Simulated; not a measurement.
# The substitutional impurity I_O in CaZnSi2O6 (C2/c) at charge 0, part 2 of 2

How does the lattice of CaZnSi2O6 (C2/c) respond to I_O at charge 0, and which states lie at the filling edge? The model is a cell of 40 host atoms with 1 O taken out and 1 I put in.

Plane-wave PAW DFT, PBEsol; relaxation and single points of a defect supercell.

So far: Set-up; Relaxation, PBEsol.

## Step 2: Relaxation, PBEsol (continued)

Level of this step: plane-wave PAW DFT, PBEsol; relaxation of all atoms of a defect supercell; PAW set soft_1.

Relaxation path:

| step | energy less that of the first step (eV) | largest force component (eV/Å) |
| --- | --- | --- |
| 1 | 0.0000 | 35.2722 |
| 2 | -13.9823 | 10.3553 |
| 3 | -19.5888 | 3.5654 |
| 4 | -21.6519 | 1.6445 |
| 5 | -22.4808 | 1.3902 |
| 6 | -22.8833 | 0.9160 |
| 7 | -23.0701 | 0.6674 |
| 8 | -23.0786 | 0.8853 |
| 9 | -23.2574 | 0.3010 |
| 10 | -23.2661 | 0.3858 |
| 11 | -23.2504 | 0.6955 |
| 12 | -23.2827 | 0.0795 |
| 13 | -23.2715 | 0.2334 |
| 14 | -23.2890 | 0.0527 |
| 15 | -23.2900 | 0.0266 |
| 16 | -23.2904 | 0.0178 |

Relaxation steps 11, 13 were tried and not accepted.

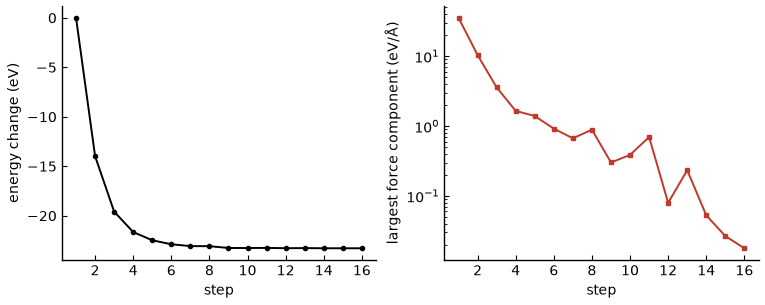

Energy and largest force along the relaxation.

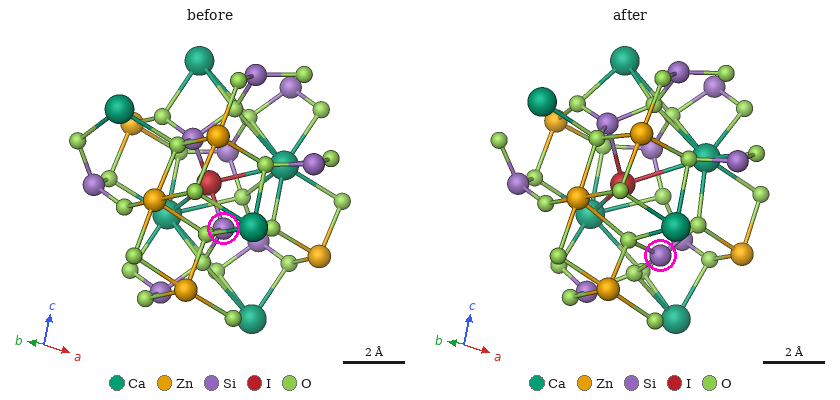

Before and after: the atoms that start within 5 Å of the centre. Si8, which moves most, is ringed if it is among them.

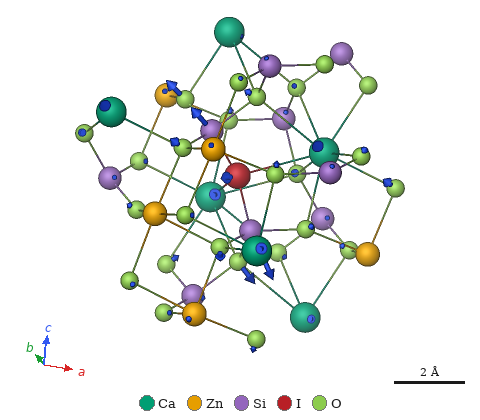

Displacements in the relaxation from the typed sites near the centre, exaggerated, the mean shift taken out; the longest in the cell stands for 1.05 Å.

The atoms that moved most (Å, from the sites as typed, ahead of the random displacement, the mean shift of all atoms taken out):

| atom | dx | dy | dz | length |
| --- | --- | --- | --- | --- |
| Si8 | 0.084 | -0.703 | -0.782 | 1.055 |
| Si25 | -0.388 | 0.310 | 0.345 | 0.604 |
| O33 | -0.335 | 0.296 | 0.278 | 0.526 |
| O12 | 0.196 | -0.337 | -0.310 | 0.499 |
| Ca1 | 0.445 | 0.141 | -0.008 | 0.467 |
| Ca22 | -0.394 | -0.022 | 0.161 | 0.427 |
| I9 | 0.162 | 0.338 | -0.162 | 0.408 |
| O40 | -0.262 | 0.113 | 0.121 | 0.310 |

The relaxed structure:

```xyz
40
Lattice="4.9119 -4.4640 0.0100 4.9119 4.4640 0.0100 -2.9301 0.0000 10.1042" Properties=species:S:1:pos:R:3 pbc="T T T"
Ca    4.2558    1.9369    3.7965
Ca    4.7643   -1.7747    1.2390
Zn    3.8401   -3.5989    3.8262
Zn    4.4268    3.6124    1.2290
Si    2.5593    0.7667    1.1686
Si    6.6727    0.9046    1.4028
Si    5.9520   -0.8287    3.9098
Si    1.8253   -1.5350    2.9182
I     2.1505    0.5108    4.8787
O     5.7129    0.1089    2.5304
O     6.4071   -0.1844    0.0759
O     2.9176   -0.5083    2.2043
O     3.1095    2.1198    1.8087
O     5.9907    2.2276    0.7425
O     5.1957   -2.1670    3.4677
O     2.2805   -2.3396    4.2536
O     0.3613   -0.7810    3.0236
O     7.5202   -0.8344    4.3560
O     8.2557    0.7964    1.7766
O     1.0073    0.7812    0.7340
Ca    2.3655    1.7288    8.8531
Ca    2.6842   -1.8153    6.4915
Zn    2.3325   -3.6879    8.9327
Zn    2.9918    3.6054    6.3738
Si    0.6206    1.1440    6.5707
Si    5.1042    0.8074    6.4959
Si    4.4000   -0.8595    8.9611
Si    0.2292   -0.8157    8.8068
O     0.5836    0.2925   10.0049
O     4.0842    0.1585    7.6460
O     5.0489   -0.0469    5.0617
O     1.1213   -0.0483    7.6204
O     1.2646    2.5352    6.9859
O     4.6197    2.2943    6.1030
O     3.7861   -2.2633    8.4862
O     0.9045   -2.1901    9.2383
O    -1.3169   -0.8283    8.3565
O     5.9403   -0.8308    9.4348
O     6.6246    0.7276    7.0162
O    -0.8060    0.9135    5.9065
```

The largest force component ends at 0.0178 eV/Å, within the tolerance of 0.02 eV/Å. The energy fell by 23.29 eV, counted from the randomly displaced start.

Neighbours of I9 at the end:

| atom | distance (Å) |
| --- | --- |
| Si25 | 2.367 |
| Ca1 | 2.764 |
| Si8 | 2.852 |
| Ca22 | 2.880 |
| O17 | 2.883 |
| O16 | 2.921 |
| O15 | 2.949 |
| O31 | 2.957 |
| O12 | 2.963 |
| O32 | 2.981 |

Among the bonds that opened: Si8–I9 1.69 to 2.85 Å.

Among the atoms that came to bonding distance: Si8–Si6 2.54 Å (from 3.64).

## Step 3: Single point

The relaxed structure is kept and the sampling changed to a 2×2×2 shifted mesh. This run also reports how far each state near the gap is spread, and the spin density at the nuclei.

The sampling is now a 2×2×2 shifted mesh.

Contents of q0_M1.point/input.yaml:

```yaml
crystal:
  checkpoint: "../q0_M1.relax.run"
  host: checkpoint
basis:
  ecutwfc: 420
  xc_grid: 2
hamiltonian:
  xc: pbesol
  pseudopotentials: { kind: paw, paw: { folder: soft_1 }, xc_functional: pbe }
kpoints:
  mp_grid: { grid: [2, 2, 2], shift: [0.5, 0.5, 0.5] }
magnetization:
  spin_polarized: true
  initial_magnetization: 1
  spin_locking: { lock_magnetization: hard }
scf:
  occupations: { method: fermi_dirac, width: 0.01 }
  max_iter: 80
output:
  forces: true
  eigenvalues: true
  charged_corrections:
    epsilon: [[3.28, 0.0, 0.07], [0.0, 3.29, 0.0], [0.07, 0.0, 3.34]]
    static_epsilon: [[10.93, 0.0, -0.82], [0.0, 9.57, 0.0], [-0.82, 0.0, 9.12]]
    defect_position: [0.331884, 0.370358, 0.497687]
  eigenstates: { localisation: true }
  populations: true
  efg: {}
  band_densities: [{ bands: [v1, v1] }, { bands: [c1, c1] }]
  write_density: true
  write_potential: true
  volumetric_format: npy
checkpoint:
  read: "../q0_M1.relax.run"
  write: "../q0_M1.point.run"
  compress: false
  write_wavefunctions: false
  write_every: 100000
```

On the command line:

```console
$ dft run input.yaml --threads 4 --pin off --max-ram 15073MiB --backend cpu --events-out ev --progress --plain --runs-dir out
```

Numbers of over 12 decimals in the logs are rounded to 6 here.

What it wrote:

```text
[...]
crystal.checkpoint: the structure is that of <dir>, a `relax` run, at its step 16: its result, under pbesol at a charge of 0 e; 40 atoms read, 0 with a starting moment; crystal.structure_sha256 for this input is
I: output.efg is read without spin–orbit coupling, which moves field gradients at and beside such atoms by some per cent and up to a factor of two; PAW files take it under magnetization.noncollinear and magnetization.spin_orbit
[...]
Crystal: 40 atoms, lattice volume = 443.362 Å³
Basis set: ecut = 420 eV, 8653 PW (Γ), exchange–correlation on 90×90×144 points (8 copies of the dense FFT grid, shifted against one another)
Bands: 178, of which v1, the nominal top of the filled ones, is band 138 counted from 1 (137 counted from 0)
Symmetry: 1 space group operations
[...]
k-points: 4 of 8 (time reversal used)
[...]
Stability of the state it starts from, as read at its close in the collinear treatment: not read negative (Ritz values of 1 − χ₀K, real part plus size of imaginary part, from 1.1 to 1.6, by its mixing steps under no symmetry); [...]
Starting moments: Σ|m| = 1 μB on 40 of 40 sites; this step starts from the density that it was given
[...]
iter 1 solved again at ethr=9.73e-7 eV; its pass at ethr=3.10e-3 eV (dr2=2.68e-3 eV) is discarded
[...]
SCF iter   7: F=-45641.235169 eV  HF=-45641.235169 eV  |F-HF|=1.61e-8  |Δ(HF+E_count)|=   6.40e-9  Δρ=1.40e-6 (↑1.36e-6 ↓1.40e-6)  dr2=2.42e-8  dr2_m=5.44e-10  M=1.000 μB ∫|m|=1.046 μB  ethr=3.62e-11  ⟨swp⟩=8.2  Hψ=8282  notcnv=0
SCF 1 converged in 7 iterations: F = -45641.235169 eV  dr2 = 2.42e-8
[...]
SCF converged after 7 iterations
[...]
Magnetization: 1.0000 μB (138.0000 up, 137.0000 down)
Absolute magnetization: 1.0483 μB (∫|ρ↑−ρ↓|, with the PAW one-centre terms)
[...]
Per-site moments (μB) at R_I (Å): [(0.00310519, 0.891028), (0.000863202, 0.942446), (0.00191536, 0.826720), [... 37 left out ...]
Free energy (F): -45641.235169 eV
[...]
Internal energy: -45641.235169 eV  (E = F + TS)
E sigma→0 (E₀):  -45641.235169 eV
Fermi energy:    10.749659 (↑ 11.397948, ↓ 9.618495) eV
[...]
--- Forces (eV/Å), atoms counted from 1 ---
  atom   1  Ca     0.00257186    -0.02116683     0.02401218
  atom   2  Ca    -0.00560334    -0.00828562    -0.01675323
  [... 5 atoms left out ...]
  atom   8  Si     0.00031257    -0.00731695    -0.01230176
  atom   9  I      0.02237564     0.03435088    -0.09392538
  [... 2 atoms left out ...]
  atom  12  O      0.03551845     0.00591794    -0.02160708
  [... 3 atoms left out ...]
  atom  16  O      0.03001735    -0.01668789     0.09282234
  atom  17  O     -0.03066617     0.02196575    -0.00214422
  [... 4 atoms left out ...]
  atom  22  Ca     0.02882073    -0.00851224    -0.01075011
  [... 2 atoms left out ...]
  atom  25  Si    -0.02208500     0.00247065     0.02597124
  [... 5 atoms left out ...]
  atom  31  O      0.00921284    -0.02098340     0.02455486
  atom  32  O      0.00073984    -0.00275374    -0.01007072
  [... 7 atoms left out ...]
  atom  40  O      0.00632222    -0.00258338    -0.00516924
  max |Σ_I F_I| component: 5.35e-5 eV/Å
--- PAW observables at the nuclei: V_zz in 10²¹ V/m², potentials from the cell's mean, atoms counted from 1 ---
  [... 14 lines on atoms farther from the defect left out ...]
  atom   8  Si V_zz =    -2.788553   η = 0.3015   by run symmetry: allowed
            electrostatic potential = -1360.521875 V   contact ρ = 12823.243072 e/Å³   contact ρ_s (e/Å³): all electrons +5.179398, valence +5.253633
  atom   9  I  V_zz =   +42.226526   η = 0.1641   by run symmetry: allowed
[...]
atom  12  O  V_zz =    +7.296697   η = 0.4945   by run symmetry: allowed
[...]
atom  16  O  V_zz =    -4.011056   η = 0.9750   by run symmetry: allowed
[...]
atom  17  O  V_zz =    +6.206632   η = 0.7616   by run symmetry: allowed
[...]
atom  22  Ca V_zz =    +4.616121   η = 0.4077   by run symmetry: allowed
[...]
atom  25  Si V_zz =    -6.864423   η = 0.8378   by run symmetry: allowed
[...]
atom  31  O  V_zz =    +8.885989   η = 0.1299   by run symmetry: allowed
[...]
atom  32  O  V_zz =    +6.837053   η = 0.5939   by run symmetry: allowed
[...]
atom  40  O  V_zz =    +4.860524   η = 0.4771   by run symmetry: allowed
[...]
--- Band table (eV; the first three rows and the last of 8) ---
[...]
[... further k-points left out ...]
--- Löwdin populations: 40 sites ---
  site symbol       q [e]    m [muB]
     0     Ca      8.2788     0.0054
     1     Ca      8.2533     0.0025
  [... 5 atoms left out ...]
     7     Si      2.8495     0.3763
     8      I     16.9778     0.0014
  [... 2 atoms left out ...]
    11      O      6.7902     0.0258
  [... 3 atoms left out ...]
    15      O      6.9480     0.1022
    16      O      6.9901     0.0374
  [... 4 atoms left out ...]
    21     Ca      8.2727     0.0051
  [... 2 atoms left out ...]
    24     Si      2.6979     0.0004
  [... 5 atoms left out ...]
    30      O      6.8032    -0.0000
    31      O      6.8159     0.0003
  [... 7 atoms left out ...]
    39      O      6.9526     0.0009
  spilling = 0.012485 (of n_electrons = 275.000000)
--- Band densities, each state counted as filled ---
  window                                       electrons  max residual (eV)  cut levels
  bands: [v1, v1]                    1.000000 + 1.000000             2.9e-4           0
  bands: [c1, c1]                    1.000000 + 1.000000             2.9e-4           0
```

The job ended after 49 s (4 threads of Arm Neoverse V2, shared host; peak memory 1.9 GiB; 3 min of CPU time).

In the SCF lines HF is the Harris–Foulkes energy and dr2 the Hartree energy of the density residual, in eV; the loop may stop once dr2 is under the threshold and the program's other checks hold. Hψ counts applications of the Hamiltonian.

Under PBEsol at a 2×2×2 shifted mesh the largest force component on this structure is 0.09 eV/Å.

States next to the filling edge at the first k-point, on the run's own zero (eigenstates.tsv). The participation number counts the atoms that a state is spread over, of 40; bands count from 0.

| spin | band | energy (eV) | occupation | participation | largest share on | share |
| --- | --- | --- | --- | --- | --- | --- |
| down | 131 | 7.002 | 1.00 | 18.8 | O19 | 0.10 |
| down | 132 | 7.118 | 1.00 | 16.2 | O36 | 0.12 |
| down | 133 | 7.186 | 1.00 | 22.9 | O35 | 0.07 |
| down | 134 | 7.365 | 1.00 | 15.5 | O20 | 0.13 |
| down | 135 | 7.757 | 1.00 | 4.9 | I9 | 0.41 |
| down | 136 | 8.026 | 1.00 | 6.0 | I9 | 0.36 |
| down | 137 | 11.249 | 0.00 | 7.2 | Si8 | 0.29 |
| down | 138 | 12.734 | 0.00 | 22.8 | Zn24 | 0.11 |
| down | 139 | 13.006 | 0.00 | 24.5 | Zn3 | 0.11 |
| down | 140 | 13.503 | 0.00 | 17.9 | I9 | 0.11 |
| down | 141 | 13.723 | 0.00 | 24.1 | Ca22 | 0.10 |
| up | 132 | 7.109 | 1.00 | 17.3 | O36 | 0.11 |
| up | 133 | 7.163 | 1.00 | 22.6 | O34 | 0.08 |
| up | 134 | 7.346 | 1.00 | 14.5 | O20 | 0.14 |
| up | 135 | 7.734 | 1.00 | 4.8 | I9 | 0.41 |
| up | 136 | 7.980 | 1.00 | 6.0 | I9 | 0.36 |
| up | 137 | 10.201 | 1.00 | 6.7 | Si8 | 0.29 |
| up | 138 | 12.717 | 0.00 | 22.9 | Zn24 | 0.11 |
| up | 139 | 12.928 | 0.00 | 24.0 | Zn3 | 0.11 |
| up | 140 | 13.473 | 0.00 | 17.2 | I9 | 0.11 |
| up | 141 | 13.695 | 0.00 | 25.4 | Ca22 | 0.09 |
| up | 142 | 13.750 | 0.00 | 17.2 | Ca1 | 0.17 |

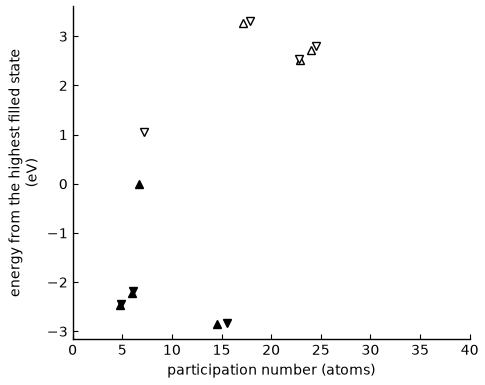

States next to the filling edge at the first k-point: energy against spread. Filled marks are occupied, open marks empty; triangles up and down are the spins.

Under PBEsol at the first k-point of a 2×2×2 shifted mesh, the highest filled state is spin up, spread over 7 of 40 atoms, and the lowest empty one, 1.05 eV above it, is spin down, spread over 7 of 40 atoms.

Löwdin populations of the atoms near the centre, and their excess over far atoms of the same element, which can also hold differences between inequivalent host sites (the log counts sites from 0):

| atom | distance from the centre (Å) | electrons | excess |
| --- | --- | --- | --- |
| I9 | 0.41 | 16.978 | - |
| Si25 | 2.28 | 2.698 | 0.200 |
| Ca22 | 2.56 | 8.273 | 0.022 |
| O16 | 2.65 | 6.948 | 0.020 |
| Si8 | 2.72 | 2.849 | 0.352 |
| O32 | 2.74 | 6.816 | -0.112 |
| O17 | 2.76 | 6.990 | 0.062 |
| O40 | 3.02 | 6.953 | 0.025 |

The largest moments in the atoms' spheres: O14 0.12, O16 0.08, Si8 0.07, O19 0.04, O17 0.03, O10 0.03 μB.

Contact couplings A = (2/3) μ0 ge μB gN μN ρs / (2S h), for each element's most abundant magnetic isotope:

| atom | isotope | distance from the centre (Å) | contact spin density (e/Å³) | A (MHz) |
| --- | --- | --- | --- | --- |
| Si8 | 29Si | 2.72 | 5.18 | -682.1 |
| O14 | 17O | 5.01 | 1.04 | -93.7 |
| O16 | 17O | 2.65 | 0.645 | -57.9 |
| O19 | 17O | 4.88 | 0.490 | -44.0 |
| O10 | 17O | 4.49 | 0.417 | -37.4 |
| O12 | 17O | 3.06 | 0.391 | -35.1 |
| I9 | 127I | 0.41 | 0.200 | 26.7 |
| Si6 | 29Si | 5.22 | 0.190 | -25.0 |
| O17 | 17O | 2.76 | 0.222 | -19.9 |
| Zn4 | 67Zn | 4.66 | 0.436 | 18.1 |

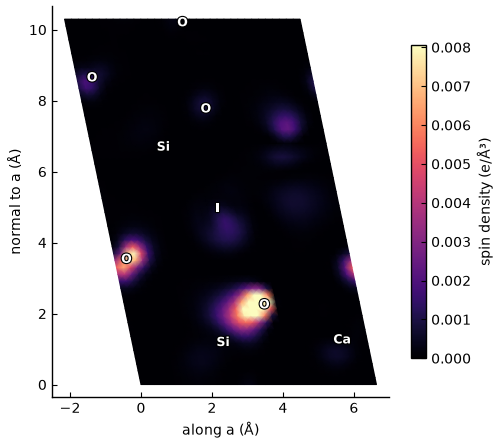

Spin density in the ac plane at fractional y = 0.370, through the centre, with atoms of Ca and Si and I and O within 0.45 Å of it.

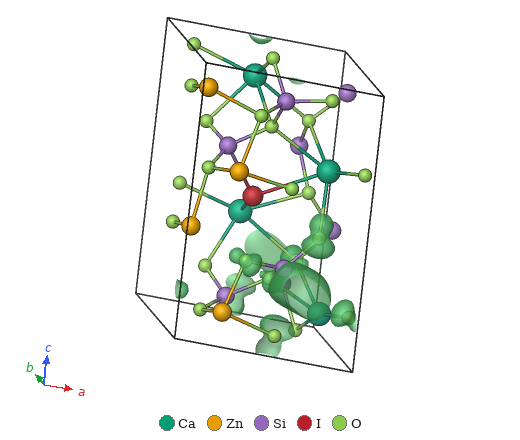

Surface of spin density = 0.028 e/Å³, which holds about 70 % of the integral of its size.

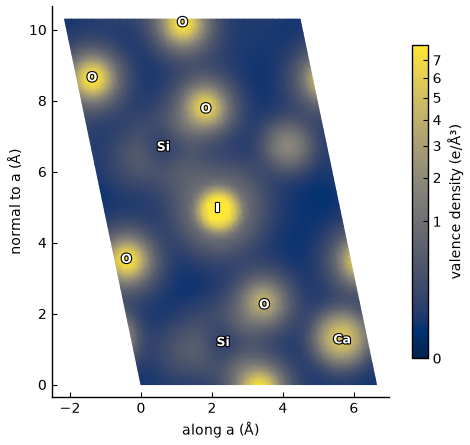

Valence density in the ac plane at fractional y = 0.370, through the centre, with atoms of Ca and Si and I and O within 0.45 Å of it. It is the smooth field of the valence electrons, not physical close to the nuclei. The colour scale is stretched toward low values.

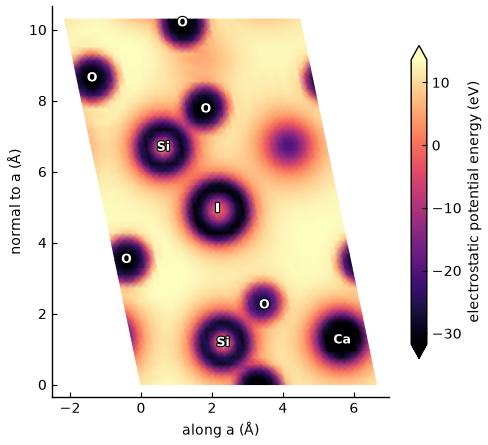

Electrostatic potential energy in the ac plane at fractional y = 0.370, through the centre, with atoms of Ca and Si and I and O within 0.45 Å of it. With pseudopotentials it is smooth inside the atoms' cores, unlike the true potential.

## Step 4: A series in cutoff

q0_M1.s0/input.yaml, as its differences from q0_M1.point/input.yaml of step 3:

```diff
@@ -4,3 +4,3 @@
 basis:
-  ecutwfc: 420
+  ecutwfc: 250
   xc_grid: 2
@@ -25,12 +25,4 @@
     defect_position: [0.331884, 0.370358, 0.497687]
-  eigenstates: { localisation: true }
-  populations: true
-  efg: {}
-  band_densities: [{ bands: [v1, v1] }, { bands: [c1, c1] }]
-  write_density: true
-  write_potential: true
-  volumetric_format: npy
 checkpoint:
-  read: "../q0_M1.relax.run"
-  write: "../q0_M1.point.run"
+  write: "../q0_M1.s0.run"
   compress: false
```

Single points on the same structure, on Arm Neoverse V2, shared host:

| setting | threads | energy less the last (eV) | largest force (eV/Å) | SCF cycles | time | peak memory (GiB) |
| --- | --- | --- | --- | --- | --- | --- |
| 250 | 4 | 38.4003 | 0.369 | 12 | 21 s | 1.1 |
| 300 | 4 | 8.2914 | 0.113 | 12 | 29 s | 1.3 |
| 460 | 4 | 0.0588 | 0.093 | 13 | 51 s | 2.1 |
| 520 | 4 | 0.0341 | 0.093 | 13 | 63 s | 2.4 |
| 600 | 4 | 0.0143 | 0.093 | 13 | 76 s | 2.9 |
| 800 | 4 | 0.0000 | 0.093 | 13 | 1.8 min | 4.2 |

## Step 5: Summary of results

* charge: 0
* total moment: 1.00 μB, locked in the input
* energy gained in the first finished relaxation of this state as set up: 23.29 eV, from the randomly displaced start
* largest displacement from the ideal sites: 1.05 Å
* neighbours of I9: Si 2.37, Ca 2.76, Si 2.85, Ca 2.88, O 2.88, O 2.92, O 2.95, O 2.96, O 2.96 Å
* move of I9 off its site: 0.41 Å
* highest filled state at the first k-point: spin up, spread over 7 of 40 atoms
* lowest empty state at the first k-point: 1.05 eV above it, spin down, spread over 7 of 40 atoms
* largest contact hyperfine coupling: -682 MHz (29Si, Si8)

At charge 0 the cell relaxes by 23.29 eV from its start (a figure that depends in part on that start) in its first finished relaxation; after the last one (PBEsol) atoms stand up to 1.05 Å from the ideal sites; at the first k-point the highest filled state is spread over 7 of 40 atoms and the lowest empty one lies 1.05 eV above it. The energy fell by 23.290 eV from the randomly displaced start; against the sites as typed, Si8 ends farthest off, by 1.05 Å, once the mean shift is taken out. Limits: the images are only 6.6 Å apart; PBEsol makes the gap too small and tends to spread out bound carriers; spin–orbit coupling, which can matter with heavy atoms, is left out.

[Logs are printed without paths, hosts, clocks, repeated set-up lines and the standing remarks that a program may print on its own settings, such as how far it seeks lower states.]

[Hosts, paths, dates, database ids (printed as entryN), source tags and the programs' standing remarks are cut or masked in the printed files.]

[A defect's name tells the site on which it was built; relaxed atoms can leave that site.]

[For some hosts the program warned that the k-mesh of the response run may be too coarse for force constants and the static dielectric constant; such warnings are not shown here.]
